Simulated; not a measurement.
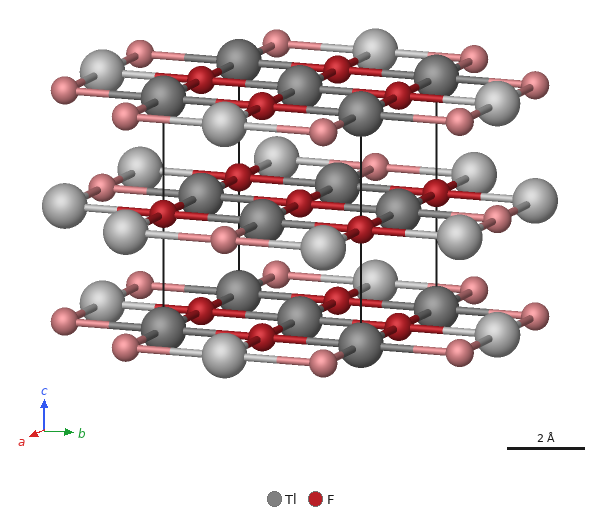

Fig. 1: The structure as given in the input (ball-and-stick view of the cell 4 times as large as that of the calculation, set on its symmetry axes, seen slightly off an axis; neighbours outside the cell are drawn fainter). An atom can appear more than once, as a periodic image.

# TlF: single-point calculation

System: TlF (Fmmm, 2 atoms in the cell).
Method: DFT LDA, scalar-relativistic, plane waves, PAW, no spin polarisation.

The structure derives from an entry of the Crystallography Open Database. It belongs to a series of runs on one base structure; here: strain +0.015 along x and y, +0.015 along z, atoms carried along.

**The program's output**
```
Engine: dft, aarch64-unknown-linux-gnu
Pseudopotentials: kind: paw
Pseudopotential: Tl, paw, valence charge 13, recommended cutoff 420 eV (normal), Tl.paw
Pseudopotential: F, paw, valence charge 7, recommended cutoff 420 eV (normal), F.paw
Functional definition: SPW92
  exchange = slater_x
  correlation = pw_c
Crystal: 2 atoms, lattice volume = 45.242 Å³
Basis set: ecut = 420 eV, 891 PW (Γ)
Bands: 14, of which v1, the nominal top of the filled ones, is band 10 counted from 1 (9 counted from 0)
Symmetry: 8 space group operations
Space group: Fmmm (ITA 69), of the structure as read, at distance tolerance 3.6e-5 Å
k-points: 95 of 512
Non-local potential: Tl, projectors of the file, l = 0: 2, l = 1: 2, l = 2: 2, l = 3: 1
Non-local potential: F, projectors of the file, l = 0: 2, l = 1: 2, l = 2: 1
PAW form: soft (Blöchl's): semilocal exchange-correlation on the pseudo side does not see the compensation charge
PAW frozen core: Tl, regenerated for the run's functional, and the local potential with it (the file was generated under x = pbe(κ = 0.804, μ = 0.2195149727645171), c = pbe(β = 0.06672455060314922))
PAW frozen core: F, regenerated for the run's functional, and the local potential with it (the file was generated under x = pbe(κ = 0.804, μ = 0.2195149727645171), c = pbe(β = 0.06672455060314922))
PAW one-centre angular grid: Tl, 590 points (default); XC on 64 Gauss nodes
PAW one-centre angular grid: F, 110 points (default); XC on 64 Gauss nodes
Initial density: superposition of atomic densities (neutral atoms: chi_scale 0, normalization atom), corrected by the library's trained network
Initial wavefunctions: pseudopotential atomic-orbital guess
Functional: x = slater, c = lda
SCF iter   1: F=—  HF=-11940.616824 eV  |F-HF|=—  |Δ(HF+E_count)|=         —  Δρ=1.67e-2  dr2=1.03e-1  ethr=1.77e-3  ⟨swp⟩=6.0  Hψ=7295  notcnv=0
preconditioner: auto → none  [insulator: Δε(μ)=1.689 eV  Ē_g=14.782 eV  σ=0.050 eV  W_gap=1.00  n_scr=12 (ndim 8)  ℏωp=24.7 eV  f_vac=0.051  D(μ)=0.00/eV (n_scr^D=0)  ε∞_Penn≈3.8]
SCF iter   2: F=—  HF=-11940.608684 eV  |F-HF|=—  |Δ(HF+E_count)|=   8.14e-3  Δρ=1.59e-2  dr2=7.52e-2  ethr=5.17e-4  ⟨swp⟩=2.0  Hψ=3405  notcnv=0
SCF iter   3: F=—  HF=-11940.589695 eV  |F-HF|=—  |Δ(HF+E_count)|=   1.90e-2  Δρ=1.25e-3  dr2=4.08e-4  ethr=3.76e-4  ⟨swp⟩=2.0  Hψ=2574  notcnv=0
SCF iter   4: F=—  HF=-11940.589528 eV  |F-HF|=—  |Δ(HF+E_count)|=   1.67e-4  Δρ=4.10e-4  dr2=2.81e-5  ethr=2.04e-6  ⟨swp⟩=2.1  Hψ=2745  notcnv=0
SCF iter   5: F=—  HF=-11940.589515 eV  |F-HF|=—  |Δ(HF+E_count)|=   1.32e-5  Δρ=2.83e-5  dr2=6.01e-7  ethr=1.41e-7  ⟨swp⟩=2.4  Hψ=2309  notcnv=0
SCF iter   6: F=-11940.589514 eV  HF=-11940.589514 eV  |F-HF|=4.69e-9  |Δ(HF+E_count)|=   1.95e-7  Δρ=9.08e-6  dr2=1.86e-8  ethr=5.00e-10  ⟨swp⟩=8.7  Hψ=8873  notcnv=0
SCF 1 converged in 6 iterations: F = -11940.589514 eV  dr2 = 1.86e-8
  greatest PAW one-centre occupation: 0.970 electrons in one spin orbital (limit 2), on the Tl atom at site 0 (counted from 0), in its partial waves of l = 2
SCF converged after 6 iterations
Free energy (F): -11940.589514 eV
Harris-Foulkes:  -11940.589514 eV  (|F-HF|=4.69e-9)
Internal energy: -11940.589514 eV  (E = F + TS)
E sigma→0 (E₀):  -11940.589514 eV
Fermi energy:    5.576600 eV
--- Per-component energies (eV) ---
  E_band       = -63.829317
  E_kinetic    = 535.122771
  E_local      = -1580.911186  (includes V_loc(G=0)·N_el)
  E_nonlocal   = 397.826245
  E_hartree    = 582.785428
  E_xc         = -306.468497
  E_vxc        = -243.210081  (∫ρ·V_xc dr)
  E_paw        = -10053.172947  (= ΣΔE_a)
  E_vpaw       = -338.230701  (= ΣTr[D̂ρ^β])
  E_aug_tail   = 0.002038  (compensation charges beyond the density's cutoff)
  E_ewald      = -1515.745058
  E_core_change = -0.028309  (= ΣΔE_core)
  E_smearing   = -0.000000  (= −TS)
  E_closure    = 0.000000  (closes the sum)
  Σ components = -11940.589514   (vs F -11940.589514, Δ=0.00e0)
--- Forces (eV/Å), atoms counted from 1 ---
  atom   1  Tl     0.00000000     0.00000000     0.00000000
  atom   2  F      0.00000000     0.00000000     0.00000000
  max |Σ_I F_I| component: 1.26e-29 eV/Å
--- Stress (GPa, compression-positive) ---
       -1.455054       0.000000       0.000000
        0.000000      -3.757454       0.000000
        0.000000       0.000000      -4.694025
  P = ⅓ Tr σ = -3.3022 GPa (-33.022 kbar)
--- Band table (eV; the first three rows and the last of 95) ---
  k-point 0: bands = ["-15.9787", "-4.7903", "-4.7446", "-4.7423", "-4.7393", "-4.5730", "-0.2725", "1.8766", "2.0897", "2.2707", "13.0044", "14.1957", "14.9725", "16.6978"]
  k-point 1: bands = ["-15.9676", "-4.7814", "-4.7545", "-4.7360", "-4.7268", "-4.5984", "-0.3580", "2.0236", "2.1992", "2.3742", "11.9094", "13.2194", "14.2960", "15.9026"]
  k-point 2: bands = ["-15.9408", "-4.8021", "-4.7762", "-4.7211", "-4.6720", "-4.6478", "-0.4747", "2.2012", "2.2650", "3.0134", "9.6395", "12.0736", "13.4622", "15.4293"]
  k-point 94: bands = ["-15.9315", "-4.8515", "-4.6999", "-4.6358", "-4.5849", "-4.5342", "1.1886", "1.6468", "1.6714", "1.9090", "7.6774", "12.0495", "12.4248", "14.0092"]
```

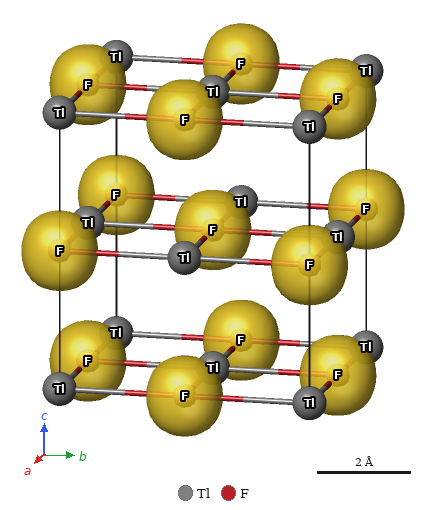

Fig. 2: Isosurface of the electron localisation function at 0.65 (yellow), seen slightly off an axis. Core shells and regions of very low density are left out. Sticks mark near contacts. The outline is the cell set on symmetry axes. In a PAW calculation such maps are meaningful between the atoms, not at the nuclei.

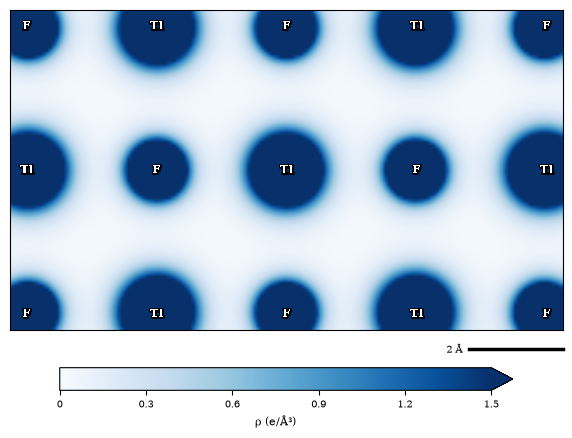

Fig. 3: Valence electron density on the (100) plane of the conventional cell. The section cuts through Tl and F sites. Tl–F (2.79 Å): ρ is about 0.17 e/Å³ halfway. Away from the nuclei the density in this plane falls to 0.03 e/Å³ at its lowest.

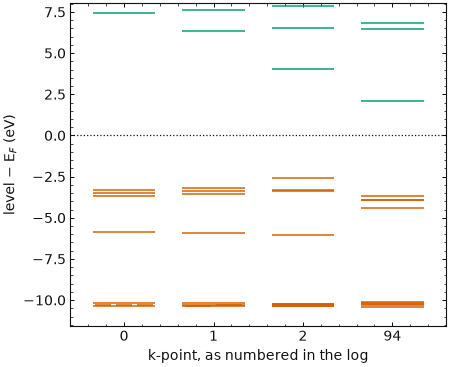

Fig. 4: Kohn–Sham levels near the Fermi level (dotted) at the few k-points that the log prints; levels within 0.02 eV of each other stand side by side. Among these points the highest filled and lowest empty levels are 4.66 eV apart; the gap on the full mesh, 1.94 eV, has an edge at a point that isn't printed.

This output came from the following input.

**Input file**
```yaml
crystal:
  lattice:
    - [0.0, 2.7887125, 3.0856]
    - [2.62885, 0.0, 3.0856]
    - [2.62885, 2.7887125, 0.0]
  atoms:
    - { symbol: Tl, position: [0.0, 0.0, 0.0] }
    - { symbol: F, position: [0.5, 0.5, 0.5] }
basis:
  ecutwfc: 420
kpoints:
  mp_grid: { grid: [8, 8, 8] }
hamiltonian:
  xc: lda
scf:
  occupations: { method: gaussian, width: 0.05 }
output:
  forces: true
  stress: true
  eigenvalues: true
  write_density: true
  write_potential: true
  elf: true
  volumetric_format: npy
```

Run as:
```bash
dft run input.yaml --threads 1 --pin off --max-ram 2560MiB --backend cpu --events-out ev --progress --plain --runs-dir out
```

**Results in brief**

- outcome: converged
- space group (tolerance 0.01 Å): Fmmm (69)
- electrons treated: 20
- free energy: −11940.5895 eV
- Fermi energy: 5.577 eV
- gap on the k-point mesh: 1.94 eV
- pressure: −3.30 GPa
- largest force (length of the vector): under 0.001 eV/Å
- hardware: 1 thread of Arm Neoverse V1, 24 GiB of memory available, shared host
- wall time: 4.2 s
- peak memory: 0.33 GiB

**Remarks**

Spin–orbit coupling is left out, which matters for Tl.
